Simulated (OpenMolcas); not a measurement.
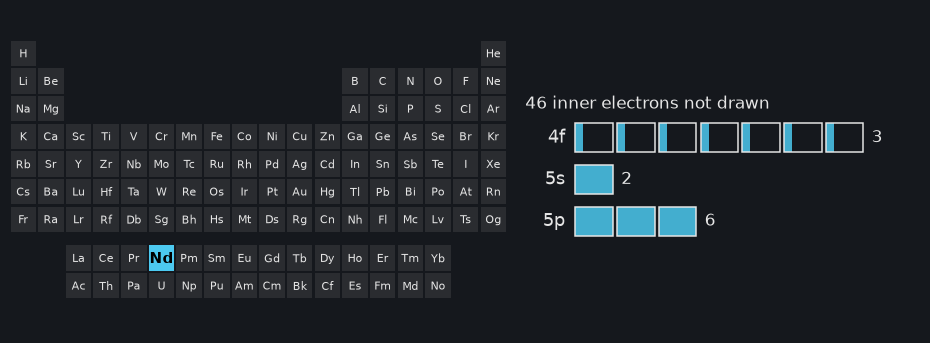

**Figure 1.** Left, the place of neodymium in the periodic table; right, the outer shells of the leading configuration of the lowest level: a box for each of the 2l + 1 orbitals, shaded by the share of the shell that is filled, with the electron count at the right.

**Multiconfigurational calculation: Nd³⁺ (part 1 of 2)**

Nd³⁺, among 6 point charges of −2 e at 2.52 Å, octahedron (Oh), whose field is part of the energies. Computed at this level: state-averaged CASSCF, active space 3 electrons in the shell 4f, basis ANO-RCC-VDZP, DKH2 scalar Hamiltonian, spin-orbit coupling by RASSI with atomic mean-field integrals (OpenMolcas).

## Results in brief

| quantity | value |
| --- | --- |
| outcome | converged |
| energy of the lowest spin-free term | −9622.29930 hartree |
| energy of the lowest spin-orbit level | −9622.31607 hartree |
| largest spread among components of a term | 0.0 cm⁻¹ |
| hardware | 1 thread of Arm Neoverse V1, 24 GiB of memory available, shared host |
| wall time | 33 s |

## Notes

Without dynamic correlation the splittings between terms come out too large, often by 20 to 50 %. To bear in mind: high states of lower spin left out of the spin-orbit mixing; point charges have no covalency; spin-free states above about 49,000 cm⁻¹ are left out of the spin-orbit step.

## Input
```
&GATEWAY
Coord
1

Nd 0.0 0.0 0.0
Basis=ANO-RCC-VDZP
Group=XYZ
NoMove
AngMom=0.0 0.0 0.0
AMFI
XField
3 Angstrom 0
2.520000 0.000000 0.000000 -2.000000
0.000000 2.520000 0.000000 -2.000000
0.000000 0.000000 2.520000 -2.000000
&SEWARD
&RASSCF
FileOrb=start.orb
Symmetry=2
Spin=4
nActEl=3 0 0
Inactive=15 12
Ras2=0 7
CIRoot=35 35 1
SDav=35
CIMx=300
Iter=120 100
PrWF=0.3
OrbListing=Nothing
MaxOrb=0
>>> COPY $Project.JobIph JOB001
&RASSCF
FileOrb=start.orb
Symmetry=2
Spin=2
nActEl=3 0 0
Inactive=15 12
Ras2=0 7
CIRoot=112 112 1
SDav=112
CIMx=300
Iter=120 100
PrWF=0.3
OrbListing=Nothing
MaxOrb=0
CIOnly
>>> COPY $Project.JobIph JOB002
&RASSI
NrOfJobIphs=2 35 89
1 2 3 4 5 6 7 8 9 10 11 12 13 14 15 16 17 18 19 20 21 22 23 24 25 26 27
28 29 30 31 32 33 34 35
1 2 3 4 5 6 7 8 9 10 11 12 13 14 15 16 17 18 19 20 21 22 23 24 25 26 27
28 29 30 31 32 33 34 35 36 37 38 39 40 41 42 43 44 45 46 47 48 49 50 51
52 53 54 55 56 57 58 59 60 61 62 63 64 65 66 67 68 69 70 71 72 73 74 75
76 77 78 79 80 81 82 83 84 85 86 87 88 89
IphNames
JOB001
JOB002
EJob
SpinOrbit
DIPRint=1.0
SOCoupling=1000.0
Subsets=2
Property=9
'ANGMOM' 1 'ANGMOM' 2 'ANGMOM' 3 'MLTPL  1' 1 'MLTPL  1' 2 'MLTPL  1' 3
'AMFI' 1 'AMFI' 2 'AMFI' 3
SOProperty=3
'ANGMOM' 1 'ANGMOM' 2 'ANGMOM' 3
```

The file start.orb holds starting orbitals from an earlier step. A driver script formed the levels outside the program, from RASSI's spin-orbit matrix and the active-space energies, averaged over the components of each term or state.

Launched with:
```bash
OMP_NUM_THREADS=1 MOLCAS_MEM=2252 MOLCAS_PROJECT=a pymolcas a.inp > a.log  # once for each step of the input, in one work folder
```

## The program's output (extracts)
```
--- SEWARD ---
Basis set label: ND.ANO-RCC...7S6P4D2F1G.

      Electronic valence basis set:
      ------------------
      Associated Effective Charge  60.000000 au
      Associated Actual Charge     60.000000 au
      Nuclear Model: Point charge

      Shell  nPrim  nBasis  Cartesian Spherical Contaminant
         s      25       7        X
         p      22       6        X
         d      15       4                 X
         f      11       2                 X
         g       4       1                 X
                  Relativistic Douglas-Kroll-Hess integrals:
                    - DKH order of Hamiltonian: 2
                    - DKH order of Properties : 0
                  Atomic mean-field integrals
--- RASSCF ---
Wave function specifications:
      -----------------------------

      Number of closed shell electrons          54
      Number of electrons in active shells       3
      Max number of holes in RAS1 space          0
      Max nr of electrons in RAS3 space          0
      Number of inactive orbitals               27
      Number of active orbitals                  7
      Number of secondary orbitals              34
      Spin quantum number                      1.5
      State symmetry                             2
Orbital specifications:
      -----------------------

      Symmetry species                           1   2
                                                ag  au
      Frozen orbitals                            0   0
      Inactive orbitals                         15  12
      Active orbitals                            0   7
      RAS1 orbitals                              0   0
      RAS2 orbitals                              0   7
      RAS3 orbitals                              0   0
      Secondary orbitals                        21  13
      Deleted orbitals                           0   0
      Number of basis functions                 36  32
      Number of CSFs                            35
      Number of root(s) required                35
      Iter CI   SX   CI       RASSCF       Energy    max ROT     max BLB   max BLB  Level Ln srch  Step   QN
          iter iter root      energy       change     param      element    value   shift minimum  type update
 Nr of preliminary CI iterations:   1
      Total energies have been shifted. Add                -9000.00 au
        1   1    9    0  -622.14042209    0.00E+00  -8.29E-02   10  23 2 -2.04E-01*  0.30   0.00    SX    NO
        2   1    9    0  -622.22357807   -8.32E-02*  3.48E-02   10  23 1  6.68E-02*  0.57   0.00    SX    NO
        3   1    8    0  -622.23138761   -7.81E-03* -5.74E-03   10  23 2 -1.58E-02*  0.50   0.00    SX    NO
        4   1    8    0  -622.23200254   -6.15E-04*  2.94E-03   10  23 1  4.74E-03*  0.52   0.00    SX    NO
        5   1    7    0  -622.23206388   -6.13E-05* -6.58E-04   11  21 2  1.72E-03*  0.51   0.91    QN   YES
        6   1    7    0  -622.23207119   -7.30E-06* -2.15E-04   12  22 2  4.93E-04*  0.52   1.33    QN   YES
        7   1    6    0  -622.23207191   -7.25E-07* -1.20E-04   12  16 2  1.24E-04*  0.52   1.04    QN   YES
        8   1    6    0  -622.23207195   -4.35E-08* -3.40E-05   12  16 2  4.76E-05   0.52   1.24    QN   YES
        9   1    5    0  -622.23207196   -1.00E-08*  4.26E-06   11  21 2 -1.16E-05   0.52   1.09    QN   YES
       10   1    3    0  -622.23207197   -2.22E-10   1.24E-06   12  25 2 -2.32E-06   0.52   1.21    QN   YES
      Convergence after 10 iterations
       11   1    3    0  -622.23207197   -1.64E-11   1.24E-06   11  24 2 -1.12E-06   0.52   1.21    QN   YES
      Natural orbitals and occupation numbers for root  1
      sym 2:   0.153351   0.846649   0.846649   0.153351   0.846649   0.000000   0.153351
      Natural orbitals and occupation numbers for root  2
      sym 2:   0.463420   0.578938   0.520030   0.016909   0.612516   0.387281   0.420906
      Natural orbitals and occupation numbers for root  3
      sym 2:   0.579397   0.386534   0.017120   0.520402   0.420190   0.463409   0.612946
::    RASSCF root number  1 Total energy:  -9622.29929982
::    RASSCF root number  2 Total energy:  -9622.29924975
::    RASSCF root number  3 Total energy:  -9622.29924975
::    RASSCF root number  4 Total energy:  -9622.29924975
::    RASSCF root number  5 Total energy:  -9622.29922447
::    RASSCF root number  6 Total energy:  -9622.29922447
::    RASSCF root number  7 Total energy:  -9622.29821877
::    RASSCF root number  8 Total energy:  -9622.29821877
::    RASSCF root number  9 Total energy:  -9622.29821877
::    RASSCF root number 10 Total energy:  -9622.29811895
::    RASSCF root number 11 Total energy:  -9622.29811895
::    RASSCF root number 12 Total energy:  -9622.29811895
::    RASSCF root number 13 Total energy:  -9622.29796630
::    RASSCF root number 14 Total energy:  -9622.23262438
::    RASSCF root number 15 Total energy:  -9622.23262438
::    RASSCF root number 16 Total energy:  -9622.23262438
::    RASSCF root number 17 Total energy:  -9622.23212622
::    RASSCF root number 18 Total energy:  -9622.23190751
::    RASSCF root number 19 Total energy:  -9622.23190751
::    RASSCF root number 20 Total energy:  -9622.23190751
::    RASSCF root number 21 Total energy:  -9622.23109392
::    RASSCF root number 22 Total energy:  -9622.19554633
::    RASSCF root number 23 Total energy:  -9622.19554633
::    RASSCF root number 24 Total energy:  -9622.19554633
::    RASSCF root number 25 Total energy:  -9622.19391730
::    RASSCF root number 26 Total energy:  -9622.19391730
::    RASSCF root number 27 Total energy:  -9622.19314465
::    RASSCF root number 28 Total energy:  -9622.19314465
::    RASSCF root number 29 Total energy:  -9622.19314465
::    RASSCF root number 30 Total energy:  -9622.19205818
--- RASSCF ---
Wave function specifications:
      -----------------------------

      Number of closed shell electrons          54
      Number of electrons in active shells       3
      Max number of holes in RAS1 space          0
      Max nr of electrons in RAS3 space          0
      Number of inactive orbitals               27
      Number of active orbitals                  7
      Number of secondary orbitals              34
      Spin quantum number                      0.5
      State symmetry                             2
Orbital specifications:
      -----------------------

      Symmetry species                           1   2
                                                ag  au
      Frozen orbitals                            0   0
      Inactive orbitals                         15  12
      Active orbitals                            0   7
      RAS1 orbitals                              0   0
      RAS2 orbitals                              0   7
      RAS3 orbitals                              0   0
      Secondary orbitals                        21  13
      Deleted orbitals                           0   0
      Number of basis functions                 36  32
      Number of CSFs                           112
      Number of root(s) required               112
      Iter CI   SX   CI       RASSCF       Energy    max ROT     max BLB   max BLB  Level Ln srch  Step   QN
          iter iter root      energy       change     param      element    value   shift minimum  type update
 Nr of preliminary CI iterations:   1
        1   1    0    0 -9622.13140170    0.00E+00   0.00E+00   19  32 2 -7.13E-03*  0.00   0.00    SX    NO
      Natural orbitals and occupation numbers for root  1
      sym 2:   0.434225   0.477080   0.401788   0.422546   0.401768   0.428110   0.434482
      Natural orbitals and occupation numbers for root  2
      sym 2:   0.417780   0.481351   0.404007   0.410738   0.440875   0.420976   0.424273
      Natural orbitals and occupation numbers for root  3
      sym 2:   0.410697   0.481361   0.440833   0.424417   0.420897   0.417756   0.404038
::    RASSCF root number  1 Total energy:  -9622.23355477
::    RASSCF root number  2 Total energy:  -9622.23355477
::    RASSCF root number  3 Total energy:  -9622.23355477
::    RASSCF root number  4 Total energy:  -9622.23337828
::    RASSCF root number  5 Total energy:  -9622.23337828
::    RASSCF root number  6 Total energy:  -9622.23337828
::    RASSCF root number  7 Total energy:  -9622.23279644
::    RASSCF root number  8 Total energy:  -9622.23279644
::    RASSCF root number  9 Total energy:  -9622.23271277
::    RASSCF root number 10 Total energy:  -9622.23271277
::    RASSCF root number 11 Total energy:  -9622.23271277
::    RASSCF root number 12 Total energy:  -9622.21167642
::    RASSCF root number 13 Total energy:  -9622.21167642
::    RASSCF root number 14 Total energy:  -9622.21167642
::    RASSCF root number 15 Total energy:  -9622.21166289
::    RASSCF root number 16 Total energy:  -9622.21166289
::    RASSCF root number 17 Total energy:  -9622.21158414
::    RASSCF root number 18 Total energy:  -9622.21158414
::    RASSCF root number 19 Total energy:  -9622.21158414
::    RASSCF root number 20 Total energy:  -9622.21150833
::    RASSCF root number 21 Total energy:  -9622.20070564
::    RASSCF root number 22 Total energy:  -9622.20070564
::    RASSCF root number 23 Total energy:  -9622.20070564
::    RASSCF root number 24 Total energy:  -9622.20047912
::    RASSCF root number 25 Total energy:  -9622.20047912
::    RASSCF root number 26 Total energy:  -9622.20047912
::    RASSCF root number 27 Total energy:  -9622.19973070
::    RASSCF root number 28 Total energy:  -9622.19919012
::    RASSCF root number 29 Total energy:  -9622.19919012
::    RASSCF root number 30 Total energy:  -9622.19919012
```

(Continued in part 2.)
